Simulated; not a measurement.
Run report: LiBH4, geometry relaxation (part 1 of 3)

The run: geometry relaxation of LiBH4 (24 atoms in the cell). Method and program: DFT PBEsol, scalar-relativistic, plane waves, PAW, no spin polarisation.

The structure derives from a Materials Project entry. Figures and captions count atoms from 1; the log counts them from 0 in places.

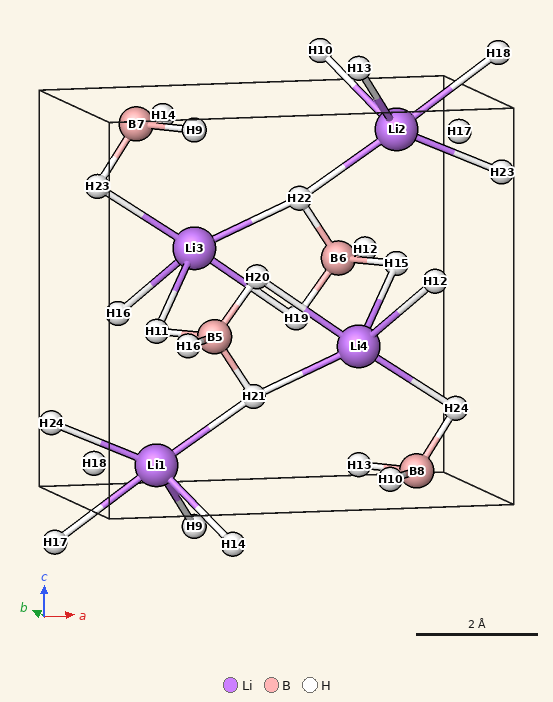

The starting structure (ball-and-stick view of the cell of the calculation, seen slightly off an axis; bonded neighbours outside the cell are drawn too; atoms are numbered from 1 in the order of the input). An atom can appear more than once, as a periodic image.

## Summary

| quantity | value |
| --- | --- |
| outcome | converged |
| space group (tolerance 0.01 Å) | Pnma (62) |
| electrons treated | 40 |
| free energy | −1680.6270 eV |
| Fermi energy | 1.034 eV |
| gap on the k-point mesh | 6.71 eV |
| pressure | −0.01 GPa |
| final volume | 200.89 Å³ |
| largest force (length of the vector) at the end | 0.006 eV/Å |
| final cell | a = 7.199 Å, b = 4.299 Å, c = 6.490 Å, α = 90.00°, β = 90.00°, γ = 90.00° |
| hardware | 8 threads of Intel Xeon @ 2.50GHz (Skylake/Cascade Lake), 189 GiB of memory available, shared host |
| wall time | 48 s (CPU time 5.4 min) |
| peak memory | 0.94 GiB |

## Input file
```yaml
crystal:
  lattice:
    - [6.95079678, 0.0, 0.0]
    - [0.0, 4.33803649, 0.0]
    - [0.0, 0.0, 6.62037165]
  atoms:
    - { symbol: Li, position: [0.1597591, 0.25, 0.1090878] }
    - { symbol: Li, position: [0.8402409, 0.75, 0.8909122] }
    - { symbol: Li, position: [0.3402409, 0.75, 0.6090878] }
    - { symbol: Li, position: [0.6597591, 0.25, 0.3909122] }
    - { symbol: B, position: [0.30346463, 0.25, 0.42829525] }
    - { symbol: B, position: [0.69653537, 0.75, 0.57170475] }
    - { symbol: B, position: [0.19653537, 0.75, 0.92829525] }
    - { symbol: B, position: [0.80346463, 0.25, 0.07170475] }
    - { symbol: H, position: [0.30098428, 0.52525927, 0.92740526] }
    - { symbol: H, position: [0.69901572, 0.02525927, 0.07259474] }
    - { symbol: H, position: [0.19901572, 0.47474073, 0.42740526] }
    - { symbol: H, position: [0.80098428, 0.97474073, 0.57259474] }
    - { symbol: H, position: [0.69901572, 0.47474073, 0.07259474] }
    - { symbol: H, position: [0.30098428, 0.97474073, 0.92740526] }
    - { symbol: H, position: [0.80098428, 0.52525927, 0.57259474] }
    - { symbol: H, position: [0.19901572, 0.02525927, 0.42740526] }
    - { symbol: H, position: [0.90818412, 0.25, 0.92437831] }
    - { symbol: H, position: [0.09181588, 0.75, 0.07562169] }
    - { symbol: H, position: [0.59181588, 0.75, 0.42437831] }
    - { symbol: H, position: [0.40818412, 0.25, 0.57562169] }
    - { symbol: H, position: [0.39976355, 0.25, 0.27406573] }
    - { symbol: H, position: [0.60023645, 0.75, 0.72593427] }
    - { symbol: H, position: [0.10023645, 0.75, 0.77406573] }
    - { symbol: H, position: [0.89976355, 0.25, 0.22593427] }
basis:
  ecutwfc: 420
kpoints:
  mp_grid: { grid: [4, 6, 4] }
hamiltonian:
  xc: pbesol
scf:
  occupations: { method: gaussian, width: 0.02 }
output:
  forces: true
  stress: true
  eigenvalues: true
relax:
  adjacent_minimum: "off"
  f_tol: 0.005
  max_steps: 80
  cell: { stress_tol: 0.05 }
```

Run as:
```bash
dft run input.yaml --threads 8 --pin off --max-ram 22528MiB --backend cpu --events-out ev --progress --plain --runs-dir out
```

## Log
```
Engine: dft, x86_64-unknown-linux-gnu
Pseudopotentials: kind: paw
Pseudopotential: Li, paw, valence charge 3, recommended cutoff 420 eV (normal), Li.paw
Pseudopotential: B, paw, valence charge 3, recommended cutoff 420 eV (normal), B.paw
Pseudopotential: H, paw, valence charge 1, recommended cutoff 420 eV (normal), H.paw
Functional definition: PBEsol
  exchange = pbesol_x
  correlation = pbesol_c
Crystal: 24 atoms, lattice volume = 199.623 Å³
Basis set: ecut = 420 eV, 3899 PW (Γ), exchange–correlation on 96×60×90 points (8 copies of the dense FFT grid, shifted against one another)
Bands: 44, of which v1, the nominal top of the filled ones, is band 20 counted from 1 (19 counted from 0)
Symmetry: 8 space group operations
Space group: Pnma (ITA 62), of the structure as read, at distance tolerance 5.8e-5 Å
k-points: 36 of 96
Non-local potential: Li, projectors of the file, l = 0: 3, l = 1: 2, l = 2: 1
Non-local potential: B, projectors of the file, l = 0: 2, l = 1: 2, l = 2: 1
Non-local potential: H, projectors of the file, l = 0: 2, l = 1: 1
PAW form: soft (Blöchl's): semilocal exchange-correlation on the pseudo side does not see the compensation charge
PAW frozen core: B, regenerated for the run's functional, and the local potential with it (the file was generated under x = pbe(κ = 0.804, μ = 0.2195149727645171), c = pbe(β = 0.06672455060314922))
PAW one-centre angular grid: Li, 110 points (default); XC on 64 Gauss nodes
PAW one-centre angular grid: B, 110 points (default); XC on 64 Gauss nodes
PAW one-centre angular grid: H, 110 points (default); XC on 64 Gauss nodes
Initial density: superposition of atomic densities (neutral atoms: chi_scale 0, normalization atom), corrected by the library's trained network
Initial wavefunctions: pseudopotential atomic-orbital guess
Functional: x = pbesol(κ = 0.804, μ = 0.12345679012345678), c = pbesol(β = 0.046)
SCF iter   1: F=—  HF=-1680.602590 eV  |F-HF|=—  |Δ(HF+E_count)|=         —  Δρ=6.76e-3  dr2=6.66e-2  ethr=1.77e-3  ⟨swp⟩=6.3  Hψ=8082  notcnv=0  defer=237
preconditioner: auto → Resta (q_TF=auto, 2.087 Å⁻¹)  ε∞=2.3  [insulator: Δε(μ)=6.649 eV  Ē_g=12.810 eV  σ=0.020 eV  W_gap=1.00  n_scr=34 (ndim 8)  ℏωp=14.9 eV  f_vac=0.043  D(μ)=0.00/eV (n_scr^D=0)  ε∞_Penn≈2.3]
SCF iter   2: F=—  HF=-1680.587692 eV  |F-HF|=—  |Δ(HF+E_count)|=   1.49e-2  Δρ=3.18e-3  dr2=1.66e-2  ethr=1.67e-4  ⟨swp⟩=2.0  Hψ=2060  notcnv=0  defer=594
SCF iter   3: F=—  HF=-1680.586347 eV  |F-HF|=—  |Δ(HF+E_count)|=   1.34e-3  Δρ=3.49e-4  dr2=2.34e-4  ethr=4.16e-5  ⟨swp⟩=2.0  Hψ=1560  notcnv=0  defer=660
SCF iter   4: F=—  HF=-1680.586777 eV  |F-HF|=—  |Δ(HF+E_count)|=   4.30e-4  Δρ=1.16e-4  dr2=5.61e-5  ethr=5.84e-7  ⟨swp⟩=2.0  Hψ=1684  notcnv=0  defer=660
SCF iter   5: F=—  HF=-1680.586858 eV  |F-HF|=—  |Δ(HF+E_count)|=   8.04e-5  Δρ=2.67e-5  dr2=2.07e-6  ethr=1.40e-7  ⟨swp⟩=2.0  Hψ=1520  notcnv=0  defer=660
SCF iter   6: F=—  HF=-1680.586863 eV  |F-HF|=—  |Δ(HF+E_count)|=   5.53e-6  Δρ=6.13e-6  dr2=1.24e-7  ethr=5.17e-9  ⟨swp⟩=2.0  Hψ=1500  notcnv=0  defer=660
SCF iter   7: F=-1680.586864 eV  HF=-1680.586864 eV  |F-HF|=3.96e-9  |Δ(HF+E_count)|=   2.06e-7  Δρ=1.11e-6  dr2=3.76e-9  ethr=2.50e-10  ⟨swp⟩=12.1  Hψ=9275  notcnv=0
SCF 1 converged in 7 iterations: F = -1680.586864 eV  dr2 = 3.76e-9
  greatest PAW one-centre occupation: 1.000 electrons in one spin orbital (limit 2), on the Li atom at site 3 (counted from 0), in its partial waves of l = 0
relax step   1: F+E_penalty+E_count = -1680.58686357 eV  Δ(F+E_penalty+E_count) = +0.000e0 eV  max|allowed force component| = 2.181e-1 eV/Å  Δτ_max = 0.0000 Å  P = +1.094 GPa  Ω = 199.623 Å³  (7 SCF iters, dr2 threshold 1.00e-7 eV, accepted)
Crystal: 24 atoms, lattice volume = 198.088 Å³
Basis set: ecut = 420 eV, 3859 PW (Γ), exchange–correlation on 96×60×90 points (8 copies of the dense FFT grid, shifted against one another)
Initial density: handed on by an earlier stage of this run
Initial wavefunctions: those handed on with the density
iter 1 solved again at ethr=3.64e-5 eV; its pass at ethr=3.10e-3 eV (dr2=1.46e-2 eV) is discarded
SCF iter   1: F=—  HF=-1680.620266 eV  |F-HF|=—  |Δ(HF+E_count)|=         —  Δρ=3.00e-3  dr2=1.44e-2  ethr=3.64e-5  ⟨swp⟩=3.4  Hψ=6655  notcnv=0
preconditioner: auto → Resta (q_TF=auto, 2.090 Å⁻¹)  ε∞=2.4  [insulator: Δε(μ)=6.615 eV  Ē_g=12.803 eV  σ=0.020 eV  W_gap=1.00  n_scr=34 (ndim 8)  ℏωp=14.9 eV  f_vac=0.026  D(μ)=0.00/eV (n_scr^D=0)  ε∞_Penn≈2.4]
SCF iter   2: F=—  HF=-1680.616611 eV  |F-HF|=—  |Δ(HF+E_count)|=   3.66e-3  Δρ=1.25e-3  dr2=1.80e-3  ethr=3.59e-5  ⟨swp⟩=3.1  Hψ=2969  notcnv=0
SCF iter   3: F=—  HF=-1680.616330 eV  |F-HF|=—  |Δ(HF+E_count)|=   2.81e-4  Δρ=2.70e-4  dr2=8.39e-5  ethr=4.51e-6  ⟨swp⟩=2.0  Hψ=2057  notcnv=0
SCF iter   4: F=—  HF=-1680.616342 eV  |F-HF|=—  |Δ(HF+E_count)|=   1.25e-5  Δρ=2.85e-5  dr2=2.41e-6  ethr=2.10e-7  ⟨swp⟩=2.0  Hψ=2154  notcnv=0
SCF iter   5: F=-1680.616346 eV  HF=-1680.616345 eV  |F-HF|=2.47e-7  |Δ(HF+E_count)|=   3.30e-6  Δρ=5.78e-6  dr2=1.02e-7  ethr=6.00e-9  ⟨swp⟩=6.4  Hψ=6801  notcnv=0
SCF 2 converged in 5 iterations: F = -1680.616346 eV  dr2 = 1.02e-7
  greatest PAW one-centre occupation: 1.000 electrons in one spin orbital (limit 2), on the Li atom at site 1 (counted from 0), in its partial waves of l = 0
relax step   2: F+E_penalty+E_count = -1680.61634570 eV  Δ(F+E_penalty+E_count) = -2.948e-2 eV  max|allowed force component| = 7.692e-2 eV/Å  Δτ_max = 0.0213 Å  P = +0.456 GPa  Ω = 198.088 Å³  energy of the carried Pulay correction = +1.756e-3 eV  (5 SCF iters, dr2 threshold 2.40e-6 eV, accepted)
Crystal: 24 atoms, lattice volume = 198.621 Å³
Basis set: ecut = 420 eV, 3853 PW (Γ), exchange–correlation on 96×60×90 points (8 copies of the dense FFT grid, shifted against one another)
iter 1 solved again at ethr=3.14e-5 eV; its pass at ethr=3.10e-3 eV (dr2=1.25e-2 eV) is discarded
SCF iter   1: F=—  HF=-1680.625474 eV  |F-HF|=—  |Δ(HF+E_count)|=         —  Δρ=2.94e-3  dr2=1.29e-2  ethr=3.14e-5  ⟨swp⟩=3.3  Hψ=6559  notcnv=0
preconditioner: auto → Resta (q_TF=auto, 2.089 Å⁻¹)  ε∞=2.4  [insulator: Δε(μ)=6.600 eV  Ē_g=12.782 eV  σ=0.020 eV  W_gap=1.00  n_scr=34 (ndim 8)  ℏωp=14.9 eV  f_vac=0.031  D(μ)=0.00/eV (n_scr^D=0)  ε∞_Penn≈2.4]
SCF iter   2: F=—  HF=-1680.622272 eV  |F-HF|=—  |Δ(HF+E_count)|=   3.20e-3  Δρ=1.37e-3  dr2=2.35e-3  ethr=3.14e-5  ⟨swp⟩=2.1  Hψ=1960  notcnv=0
SCF iter   3: F=—  HF=-1680.621726 eV  |F-HF|=—  |Δ(HF+E_count)|=   5.46e-4  Δρ=1.51e-4  dr2=2.81e-5  ethr=5.88e-6  ⟨swp⟩=2.1  Hψ=2041  notcnv=0
SCF iter   4: F=—  HF=-1680.621727 eV  |F-HF|=—  |Δ(HF+E_count)|=   2.90e-7  Δρ=3.20e-5  dr2=1.74e-6  ethr=7.04e-8  ⟨swp⟩=2.3  Hψ=2155  notcnv=0
SCF iter   5: F=-1680.621729 eV  HF=-1680.621728 eV  |F-HF|=1.79e-7  |Δ(HF+E_count)|=   1.77e-6  Δρ=5.30e-6  dr2=9.06e-8  ethr=2.19e-9  ⟨swp⟩=7.0  Hψ=6732  notcnv=0
SCF 3 converged in 5 iterations: F = -1680.621729 eV  dr2 = 9.06e-8
relax step   3: F+E_penalty+E_count = -1680.62172855 eV  Δ(F+E_penalty+E_count) = -5.383e-3 eV  max|allowed force component| = 1.074e-2 eV/Å  Δτ_max = 0.0175 Å  P = +0.014 GPa  Ω = 198.621 Å³  energy of the carried Pulay correction = +1.145e-3 eV  (5 SCF iters, dr2 threshold 8.75e-7 eV, accepted)
Crystal: 24 atoms, lattice volume = 199.375 Å³
Basis set: ecut = 420 eV, 3857 PW (Γ), exchange–correlation on 96×60×90 points (8 copies of the dense FFT grid, shifted against one another)
iter 1 solved again at ethr=2.56e-5 eV; its pass at ethr=3.10e-3 eV (dr2=1.03e-2 eV) is discarded
SCF iter   1: F=—  HF=-1680.625601 eV  |F-HF|=—  |Δ(HF+E_count)|=         —  Δρ=2.88e-3  dr2=1.06e-2  ethr=2.56e-5  ⟨swp⟩=3.2  Hψ=6522  notcnv=0
preconditioner: auto → Resta (q_TF=auto, 2.087 Å⁻¹)  ε∞=2.4  [insulator: Δε(μ)=6.637 eV  Ē_g=12.777 eV  σ=0.020 eV  W_gap=1.00  n_scr=34 (ndim 8)  ℏωp=14.9 eV  f_vac=0.034  D(μ)=0.00/eV (n_scr^D=0)  ε∞_Penn≈2.4]
SCF iter   2: F=—  HF=-1680.623243 eV  |F-HF|=—  |Δ(HF+E_count)|=   2.36e-3  Δρ=1.39e-3  dr2=2.30e-3  ethr=2.56e-5  ⟨swp⟩=1.0  Hψ=1584  notcnv=0
SCF iter   3: F=—  HF=-1680.622740 eV  |F-HF|=—  |Δ(HF+E_count)|=   5.03e-4  Δρ=8.07e-5  dr2=1.28e-5  ethr=5.76e-6  ⟨swp⟩=2.1  Hψ=2033  notcnv=0
SCF iter   4: F=—  HF=-1680.622749 eV  |F-HF|=—  |Δ(HF+E_count)|=   9.05e-6  Δρ=1.90e-5  dr2=8.11e-7  ethr=3.21e-8  ⟨swp⟩=2.1  Hψ=2113  notcnv=0
SCF iter   5: F=—  HF=-1680.622750 eV  |F-HF|=—  |Δ(HF+E_count)|=   1.00e-6  Δρ=4.99e-6  dr2=1.12e-7  ethr=2.03e-9  ⟨swp⟩=2.1  Hψ=2074  notcnv=0
SCF iter   6: F=-1680.622750 eV  HF=-1680.622750 eV  |F-HF|=4.99e-9  |Δ(HF+E_count)|=   1.92e-7  Δρ=1.78e-6  dr2=8.49e-9  ethr=5.34e-11  ⟨swp⟩=6.7  Hψ=6674  notcnv=0
SCF 4 converged in 6 iterations: F = -1680.622750 eV  dr2 = 8.49e-9
relax step   4: F+E_penalty+E_count = -1680.62275049 eV  Δ(F+E_penalty+E_count) = -1.022e-3 eV  max|allowed force component| = 1.714e-2 eV/Å  Δτ_max = 0.0195 Å  P = -0.090 GPa  Ω = 199.375 Å³  energy of the carried Pulay correction = +2.829e-4 eV  (6 SCF iters, dr2 threshold 2.14e-8 eV, accepted)
Crystal: 24 atoms, lattice volume = 200.727 Å³
Basis set: ecut = 420 eV, 3877 PW (Γ), exchange–correlation on 96×60×90 points (8 copies of the dense FFT grid, shifted against one another)
iter 1 solved again at ethr=1.81e-4 eV; its pass at ethr=3.10e-3 eV (dr2=7.24e-2 eV) is discarded
SCF iter   1: F=—  HF=-1680.643357 eV  |F-HF|=—  |Δ(HF+E_count)|=         —  Δρ=7.66e-3  dr2=7.42e-2  ethr=1.81e-4  ⟨swp⟩=2.8  Hψ=7598  notcnv=0
preconditioner: auto → Resta (q_TF=auto, 2.085 Å⁻¹)  ε∞=2.3  [insulator: Δε(μ)=6.688 eV  Ē_g=12.770 eV  σ=0.020 eV  W_gap=1.00  n_scr=34 (ndim 8)  ℏωp=14.8 eV  f_vac=0.045  D(μ)=0.00/eV (n_scr^D=0)  ε∞_Penn≈2.3]
SCF iter   2: F=—  HF=-1680.626776 eV  |F-HF|=—  |Δ(HF+E_count)|=   1.66e-2  Δρ=3.65e-3  dr2=1.54e-2  ethr=1.81e-4  ⟨swp⟩=2.0  Hψ=2235  notcnv=0
SCF iter   3: F=—  HF=-1680.623291 eV  |F-HF|=—  |Δ(HF+E_count)|=   3.49e-3  Δρ=2.50e-4  dr2=8.31e-5  ethr=3.85e-5  ⟨swp⟩=3.2  Hψ=2900  notcnv=0
SCF iter   4: F=—  HF=-1680.623364 eV  |F-HF|=—  |Δ(HF+E_count)|=   7.31e-5  Δρ=3.98e-5  dr2=6.06e-6  ethr=2.08e-7  ⟨swp⟩=2.9  Hψ=2223  notcnv=0
SCF iter   5: F=—  HF=-1680.623369 eV  |F-HF|=—  |Δ(HF+E_count)|=   4.95e-6  Δρ=1.51e-5  dr2=6.46e-7  ethr=1.52e-8  ⟨swp⟩=2.0  Hψ=2090  notcnv=0
SCF iter   6: F=-1680.623370 eV  HF=-1680.623370 eV  |F-HF|=7.66e-8  |Δ(HF+E_count)|=   1.45e-6  Δρ=3.09e-6  dr2=4.35e-8  ethr=2.03e-10  ⟨swp⟩=6.7  Hψ=6786  notcnv=0
SCF 5 converged in 6 iterations: F = -1680.623370 eV  dr2 = 4.35e-8
relax step   5: F+E_penalty+E_count = -1680.62337036 eV  Δ(F+E_penalty+E_count) = -6.199e-4 eV  max|allowed force component| = 2.292e-2 eV/Å  Δτ_max = 0.0514 Å  P = -0.100 GPa  Ω = 200.727 Å³  energy of the carried Pulay correction = -1.255e-3 eV  (6 SCF iters, dr2 threshold 8.13e-8 eV, accepted)
Crystal: 24 atoms, lattice volume = 201.561 Å³
Basis set: ecut = 420 eV, 3911 PW (Γ), exchange–correlation on 96×60×90 points (8 copies of the dense FFT grid, shifted against one another)
iter 1 solved again at ethr=6.84e-5 eV; its pass at ethr=3.10e-3 eV (dr2=2.73e-2 eV) is discarded
```
